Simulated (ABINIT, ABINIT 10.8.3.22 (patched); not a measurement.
**Completion of the band sum in GW: SiC (Moissanite)**

Wanted: gap and time of SiC (Moissanite) with truncated and completed band sums.

Calculated with ABINIT 10.8.3.22 (patched build); LDA and many-body steps on it, plane waves.

### 1. Starting point

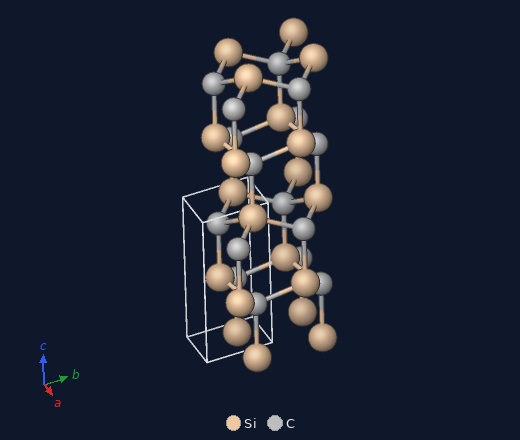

The starting structure, seen slightly off an axis (silicon light orange, carbon light grey). 2×2×2 cells are drawn. Some periodic images of atoms are drawn too.

The cell and positions come from the Crystallography Open Database and are kept as given unless a step says otherwise.

### 2. Empty states on the mesh, 3×3×2 mesh, 71 bands

This step: ABINIT 10.8.3.22 (patched build); DFT, LDA, plane waves, norm-conserving pseudopotentials.

The sums over transitions need many empty states on a uniform mesh; this step solves for them.

Input file run.abi:

```
acell 3*1.0 Angstrom
rprim 
  3.075999999976 0.000000000005 0.000000000000
  -1.537999999993 2.663894142018 0.000000000000
  0.000000000000 0.000000000000 5.048000000000
ntypat 2
znucl 14 6
natom 4
typat 1 1 2 2
xred 
  0.333333333333 0.666666666667 0.000000000000
  0.666666666667 0.333333333333 0.500000000000
  0.333333333333 0.666666666667 0.385000000000
  0.666666666667 0.333333333333 0.885000000000
pp_dirpath "pseudos"
pseudos "Si.upf, C.upf"
ecut 37
ngkpt 3 3 2
nshiftk 1
shiftk 0 0 0
kptopt 1
chksymbreak 0
iscf -2
irdden 1
istwfk *1
nband 71
nbdbuf 6
tolwfr 1e-09
nstep 60
prtvol 0
indata_prefix "in"
outdata_prefix "out"
tmpdata_prefix "tmp"
```

Started as:

```bash
$ abinit run.abi > log
```

Numbers of over 12 decimals in the logs are rounded to 6 here.

Log:

```text
.Version 10.8.3.22 of ABINIT. v10.8.2 released Aug 2026.

 Symmetries : space group P6_3 m c (#186); Bravais hP (primitive hexag.)
[... echo of the input left out ...]
== DATASET  1 ==================================================================
-   mpi_nproc: 1, omp_nthreads: -1 (-1 if OMP is not activated)

--- !DatasetInfo
iteration_state: {dtset: 1, }
dimensions: {natom: 4, nkpt: 6, mband: 71, nsppol: 1, nspinor: 1, nspden: 1, mpw: 3018, }
cutoff_energies: {ecut:  37.0, pawecutdg:  -1.0, }
[...]
2.07001    2.10979    2.13670    2.24607    2.24607    2.25293    2.25293    2.28659
   2.30441    2.30441    2.39945    2.40165    2.43098    2.43098    2.47731    2.47731
   2.47789    2.50222    2.50504    2.50504    2.58274    2.58285    2.58788
 prteigrs : prtvol=0 or 1, do not print more k-points.

== END DATASET(S) ==============================================================
================================================================================

 -outvars: echo values of variables after computation  --------
            nband          71
             nkpt           6
          spgroup         186
 [... the other variables as echoed above ...]

 Calculation completed.
```

Run time: 20 s. Hardware: 1 MPI rank of Arm Neoverse V2, shared host; peak memory 0.08 GiB.

Numbers from this step:

- gap: 2.222 eV
- k of the valence top: 0, 0, 0
- k of the conduction bottom: 0.3333, 0.3333, 0
- least direct gap: 4.311 eV
- k points computed: 6
- lowest point of the top converged band, above the valence top: 58.2963 eV

On this mesh the gap is 2.222 eV.

The density comes from a self-consistent run that is not shown.

### 3. Screening, 3×3×2 mesh, 65 bands, screening to 152.4 eV

The RPA dielectric matrix is built and inverted for each q.

This step: RPA screening on LDA, plane waves, norm-conserving pseudopotentials.

Edit run.abi of step 2 so:

```diff
@@ -22,10 +22,11 @@
 chksymbreak 0
-iscf -2
-irdden 1
 istwfk *1
-nband 71
-nbdbuf 6
-tolwfr 1e-09
-nstep 60
-prtvol 0
+occopt 1
+irdwfk 1
+optdriver 3
+nband 65
+ecuteps 5.6
+inclvkb 2
+awtr 1
+symchi 1
 indata_prefix "in"
```

Started as:

```bash
$ abinit run.abi > log
```

Log:

```text
.Version 10.8.3.22 of ABINIT. v10.8.2 released Aug 2026.

 Symmetries : space group P6_3 m c (#186); Bravais hP (primitive hexag.)
[... echo of the input left out ...]
== DATASET  1 ==================================================================
-   mpi_nproc: 1, omp_nthreads: -1 (-1 if OMP is not activated)

--- !DatasetInfo
iteration_state: {dtset: 1, }
dimensions: {natom: 4, nkpt: 6, mband: 65, nsppol: 1, nspinor: 1, nspden: 1, mpw: 3018, }
cutoff_energies: {ecut:  37.0, pawecutdg:  -1.0, }
electrons: {nelect:   1.60000000E+01, charge:   0.00000000E+00, occopt:   1.00000000E+00, tsmear:   1.00000000E-02, }

 SCREENING: Calculation of the susceptibility and dielectric matrices

 Based on a program developped by R.W. Godby, V. Olevano, G. Onida, and L. Reining.
 Incorporated in ABINIT by V. Olevano, G.-M. Rignanese, and M. Torrent.
.Using double precision arithmetic ; gwpc =  8

[... cell and pseudopotentials left out ...]
--------------------------------------------------------------------------------

 ==== K-mesh for the wavefunctions ====
 Number of points in the irreducible wedge :     6
[... list of points left out ...]
 Together with 12 symmetry operations and time-reversal symmetry
 yields    18 points in the full Brillouin Zone.

 ==== Q-mesh for the screening function ====
 Number of points in the irreducible wedge :     6
[... list of points left out ...]
 Together with 12 symmetry operations and time-reversal symmetry
 yields    18 points in the full Brillouin Zone.

 setmesh: FFT mesh size selected  =    20x   20x   40
          total number of points  =        16000

 vcoul_init : cutoff-mode = AUXILIARY_FUNCTION
 q-points for optical limit:   1
     1)      0.000010    0.000020    0.000030

- screening: taking advantage of time-reversal symmetry
- Maximum band index for partially occupied states nbvw = 8
- Remaining bands to be divided among processors   nbcw = 57
- Number of bands treated by each node ~57

 Number of electrons calculated from density =   16.0000; Expected =   16.0000
 average of density, n =  0.057319
 r_s =    1.6089
 omega_plasma =   23.0944 [eV]

 calculating chi0 at frequencies [eV] :
  1    0.000000E+00    0.000000E+00
  2    0.000000E+00    2.309436E+01

--------------------------------------------------------------------------------
  q-point number  1        q = ( 0.000000, 0.000000, 0.000000) [r.l.u.]
--------------------------------------------------------------------------------
[... chi0 elements left out ...]
 For q-point:  0.000010 0.000020 0.000030
  dielectric constant =   8.8023
  dielectric constant without local fields =   9.6360

  Average fulfillment of the sum rule on Im[epsilon] for q-point    1 :     72.98  [%]
[... wings left out ...]
  q-point number  2        q = ( 0.333333, 0.000000, 0.000000) [r.l.u.]
--------------------------------------------------------------------------------
[... chi0 elements left out ...]
  Average fulfillment of the sum rule on Im[epsilon] for q-point    2 :     79.06  [%]

 [... 4 further q-points ...]
```

The job ended after 9.1 s (1 MPI rank; peak memory 0.18 GiB).

This step gave:

* ε∞ with local fields, on this mesh, along the program's q direction: 8.802
* the same without local fields: 9.636
* plasma frequency: 23.09 eV
* plane waves in the screening matrix: 161

Local fields lower ε∞ by 9 %. On a Γ-centred mesh this coarse the value itself is usually too large, while a short band sum pulls it down.

### 4. 65 bands

The self-energy is evaluated for the states that the input lists, and the levels follow from it, in one-shot runs by the linearised quasiparticle equation.

This step: G0W0 on LDA, plane waves, norm-conserving pseudopotentials.

Edit run.abi of step 3 so:

```diff
@@ -25,8 +25,19 @@
 irdwfk 1
-optdriver 3
+optdriver 4
 nband 65
+gwcalctyp 0
+ecutsigx 37
+symsigma 1
+nkptgw 3
+kptgw 
+  0.0000000000 0.0000000000 0.0000000000
+  0.3333333333 0.3333333333 0.0000000000
+  0.3333333333 0.0000000000 0.0000000000
+bdgw 
+  6 10
+  7 10
+  7 10
 ecuteps 5.6
-inclvkb 2
-awtr 1
-symchi 1
+irdscr 1
+ppmodel 1
 indata_prefix "in"
```

Started as:

```bash
$ abinit run.abi > log
```

Log:

```text
.Version 10.8.3.22 of ABINIT. v10.8.2 released Aug 2026.

 Symmetries : space group P6_3 m c (#186); Bravais hP (primitive hexag.)
[... echo of the input left out ...]
== DATASET  1 ==================================================================
-   mpi_nproc: 1, omp_nthreads: -1 (-1 if OMP is not activated)

--- !DatasetInfo
iteration_state: {dtset: 1, }
dimensions: {natom: 4, nkpt: 6, mband: 65, nsppol: 1, nspinor: 1, nspden: 1, mpw: 3018, }
cutoff_energies: {ecut:  37.0, pawecutdg:  -1.0, }
electrons: {nelect:   1.60000000E+01, charge:   0.00000000E+00, occopt:   1.00000000E+00, tsmear:   1.00000000E-02, }

 SIGMA: Calculation of the GW corrections

 Based on a program developped by R.W. Godby, V. Olevano, G. Onida, and L. Reining.
 Incorporated in ABINIT by V. Olevano, G.-M. Rignanese, and M. Torrent.
.Using double precision arithmetic ; gwpc =  8

[... cell and pseudopotentials left out ...]
--------------------------------------------------------------------------------

 ==== K-mesh for the wavefunctions ====
 Number of points in the irreducible wedge :     6
[... list of points left out ...]
 Together with 12 symmetry operations and time-reversal symmetry
 yields    18 points in the full Brillouin Zone.

 ==== Q-mesh for screening function ====
 Number of points in the irreducible wedge :     6
[... list of points left out ...]
 Together with 12 symmetry operations and time-reversal symmetry
 yields    18 points in the full Brillouin Zone.

 vcoul_init : cutoff-mode = AUXILIARY_FUNCTION
 q-points for optical limit:   1
     1)      0.000010    0.000020    0.000030
 setmesh: FFT mesh size selected  =    27x   27x   54
          total number of points  =        39366

 Number of electrons calculated from density =   16.0000; Expected =   16.0000
 average of density, n =  0.057319
 r_s =    1.6089
 omega_plasma =   23.0944 [eV]

 === KS Band Gaps ===
  >>>> For spin  1
   Minimum direct gap =   4.3111 [eV], located at k-point      :   0.3333  0.0000  0.0000
   Fundamental gap    =   2.2220 [eV], Top of valence bands at :   0.0000  0.0000  0.0000
                                       Bottom of conduction at :   0.3333  0.3333  0.0000
 SIGMA fundamental parameters:
 PLASMON POLE MODEL  1
 number of plane-waves for SigmaX                 2997
 number of plane-waves for SigmaC and W            161
 number of plane-waves for wavefunctions          2997
 number of bands                                    65
 number of independent spin polarizations            1
 number of spinorial components                      1
 number of k-points in IBZ                           6
 number of q-points in IBZ                           6
 number of symmetry operations                      12
 number of k-points in BZ                           18
 number of q-points in BZ                           18
 number of frequencies for dSigma/dE                 9
 frequency step for dSigma/dE [eV]                0.25
 number of omega for Sigma on real axis              0
 max omega for Sigma on real axis  [eV]           0.00
 zcut for avoiding poles [eV]                     0.10

 EPSILON^-1 parameters (SCR file):
 dimension of the eps^-1 matrix on file            161
 dimension of the eps^-1 matrix used               161
 number of plane-waves for wavefunctions          2997
 number of bands                                    65
 number of q-points in IBZ                           6
 number of frequencies                               2
 number of real frequencies                          1
 number of imag frequencies                          1

 matrix elements of self-energy operator (all in [eV])

 Perturbative Calculation

--- !SelfEnergy_ee
iteration_state: {dtset: 1, }
kpoint     : [   0.000,    0.000,    0.000, ]
spin       : 1
KS_gap     :    4.582
QP_gap     :    5.360
Delta_QP_KS:    0.777
data: !SigmaeeData |
     Band     E0 <VxcDFT>   SigX SigC(E0)      Z dSigC/dE  Sig(E)    E-E0       E
        6   7.133 -14.990 -17.767   2.697   0.796  -0.256 -15.054  -0.064   7.068
        7   7.133 -14.990 -17.767   2.697   0.796  -0.256 -15.054  -0.064   7.068
        8   7.406 -14.790 -16.951   2.215   0.799  -0.252 -14.747   0.043   7.449
        9  11.988 -12.231  -6.614  -4.599   0.807  -0.239 -11.410   0.821  12.809
       10  13.440 -12.726  -6.990  -4.781   0.798  -0.253 -11.964   0.762  14.202

--- !SelfEnergy_ee
iteration_state: {dtset: 1, }
kpoint     : [   0.333,    0.333,    0.000, ]
spin       : 1
KS_gap     :    6.273
QP_gap     :    7.290
Delta_QP_KS:    1.017
data: !SigmaeeData |
     Band     E0 <VxcDFT>   SigX SigC(E0)      Z dSigC/dE  Sig(E)    E-E0       E
        7   3.355 -12.968 -16.502   3.072   0.788  -0.269 -13.332  -0.365   2.990
[...]
--- !SelfEnergy_ee
iteration_state: {dtset: 1, }
kpoint     : [   0.333,    0.000,    0.000, ]
spin       : 1
KS_gap     :    4.311
QP_gap     :    5.242
Delta_QP_KS:    0.931
data: !SigmaeeData |
     Band     E0 <VxcDFT>   SigX SigC(E0)      Z dSigC/dE  Sig(E)    E-E0       E
[...]
8   6.203 -14.579 -17.688   2.857   0.794  -0.259 -14.779  -0.200   6.002
        9  10.514 -10.835  -5.676  -4.269   0.821  -0.218 -10.105   0.730  11.244
       10  12.172 -11.492  -6.132  -4.323   0.814  -0.229 -10.648   0.844  13.017

== END DATASET(S) ==============================================================
================================================================================

 -outvars: echo values of variables after computation  --------
           etotal      0.0000000000E+00
            nband          65
             nkpt           6
          spgroup         186
 [... the other variables as echoed above ...]

 Calculation completed.
```

Elapsed: 9.4 s, on 1 MPI rank; peak memory 0.18 GiB.

This step gave:

| Property | Result |
| --- | --- |
| G0W0 gap on the points computed | 2.832 eV |
| starting gap on the mesh | 2.222 eV |
| k of the valence top | 0, 0, 0 |
| k of the conduction bottom | 0.3333, 0.3333, 0 |
| Z at the valence top | 0.799 |
| Z at the conduction bottom | 0.828 |
| least direct G0W0 gap on the computed points | 5.242 eV |

The gap on the mesh goes from 2.22 eV to 2.83 eV, a correction of +0.61 eV.

### 5. Screening, 3×3×2 mesh, 16 bands, screening to 152.4 eV

This step: RPA screening on LDA, plane waves, norm-conserving pseudopotentials.

Edit run.abi of step 4 so:

```diff
@@ -25,19 +25,8 @@
 irdwfk 1
-optdriver 4
-nband 65
-gwcalctyp 0
-ecutsigx 37
-symsigma 1
-nkptgw 3
-kptgw 
-  0.0000000000 0.0000000000 0.0000000000
-  0.3333333333 0.3333333333 0.0000000000
-  0.3333333333 0.0000000000 0.0000000000
-bdgw 
-  6 10
-  7 10
-  7 10
+optdriver 3
+nband 16
 ecuteps 5.6
-irdscr 1
-ppmodel 1
+inclvkb 2
+awtr 1
+symchi 1
 indata_prefix "in"
```

Started as:

```bash
$ abinit run.abi > log
```

Log:

```text
.Version 10.8.3.22 of ABINIT. v10.8.2 released Aug 2026.

 Symmetries : space group P6_3 m c (#186); Bravais hP (primitive hexag.)
[... echo of the input left out ...]
== DATASET  1 ==================================================================
-   mpi_nproc: 1, omp_nthreads: -1 (-1 if OMP is not activated)

--- !DatasetInfo
iteration_state: {dtset: 1, }
dimensions: {natom: 4, nkpt: 6, mband: 16, nsppol: 1, nspinor: 1, nspden: 1, mpw: 3018, }
cutoff_energies: {ecut:  37.0, pawecutdg:  -1.0, }
electrons: {nelect:   1.60000000E+01, charge:   0.00000000E+00, occopt:   1.00000000E+00, tsmear:   1.00000000E-02, }

 SCREENING: Calculation of the susceptibility and dielectric matrices

 Based on a program developped by R.W. Godby, V. Olevano, G. Onida, and L. Reining.
 Incorporated in ABINIT by V. Olevano, G.-M. Rignanese, and M. Torrent.
.Using double precision arithmetic ; gwpc =  8

[... cell and pseudopotentials left out ...]
--------------------------------------------------------------------------------

 ==== K-mesh for the wavefunctions ====
 Number of points in the irreducible wedge :     6
[... list of points left out ...]
 Together with 12 symmetry operations and time-reversal symmetry
 yields    18 points in the full Brillouin Zone.

 ==== Q-mesh for the screening function ====
 Number of points in the irreducible wedge :     6
[... list of points left out ...]
 Together with 12 symmetry operations and time-reversal symmetry
 yields    18 points in the full Brillouin Zone.

 setmesh: FFT mesh size selected  =    20x   20x   40
          total number of points  =        16000

 vcoul_init : cutoff-mode = AUXILIARY_FUNCTION
 q-points for optical limit:   1
     1)      0.000010    0.000020    0.000030

- screening: taking advantage of time-reversal symmetry
- Maximum band index for partially occupied states nbvw = 8
- Remaining bands to be divided among processors   nbcw = 8
- Number of bands treated by each node ~8

 Number of electrons calculated from density =   16.0000; Expected =   16.0000
 average of density, n =  0.057319
 r_s =    1.6089
 omega_plasma =   23.0944 [eV]

 calculating chi0 at frequencies [eV] :
  1    0.000000E+00    0.000000E+00
  2    0.000000E+00    2.309436E+01

--------------------------------------------------------------------------------
  q-point number  1        q = ( 0.000000, 0.000000, 0.000000) [r.l.u.]
--------------------------------------------------------------------------------
[... chi0 elements left out ...]
 For q-point:  0.000010 0.000020 0.000030
  dielectric constant =   8.6729
  dielectric constant without local fields =   9.4055

  Average fulfillment of the sum rule on Im[epsilon] for q-point    1 :     23.54  [%]
[... wings left out ...]
  q-point number  2        q = ( 0.333333, 0.000000, 0.000000) [r.l.u.]
--------------------------------------------------------------------------------
[... chi0 elements left out ...]
  Average fulfillment of the sum rule on Im[epsilon] for q-point    2 :     34.49  [%]

 [... 4 further q-points ...]
```

Elapsed: 2.6 s, on 1 MPI rank; peak memory 0.11 GiB.

Numbers from this step:

```yaml
eps_infinity_with_local_fields_on_this_mesh_along_the_program_s_q_direction: 8.673
the_same_without_local_fields: 9.405
plasma_frequency: 23.09 eV
plane_waves_in_the_screening_matrix: 161
```

[end of part 1 of 2]

[Paths, hosts, dates, memory and timing lines, banners, echoed tables and standing remarks are left out of the program output.]

[Logs are printed without paths, hosts, clocks, repeated set-up lines and the standing remarks that a program may print on its own settings, such as how far it seeks lower states.]

[Runs of the session that timed out or met a known fault of the program may be left out.]

[Hosts, paths, dates, database ids (printed as entryN), source tags and the programs' standing remarks are cut or masked in the printed files.]

[G0W0 gaps are taken among the corrected bands and points alone; a level outside them can change the order at an edge.]

[Where the unnamed code stands beside ABINIT at settings called matched, ABINIT's density can come from a denser mesh and the files from another edition; pairs whose starting gaps differed by over 0.03 eV were left out, so agreement reads better than it is.]
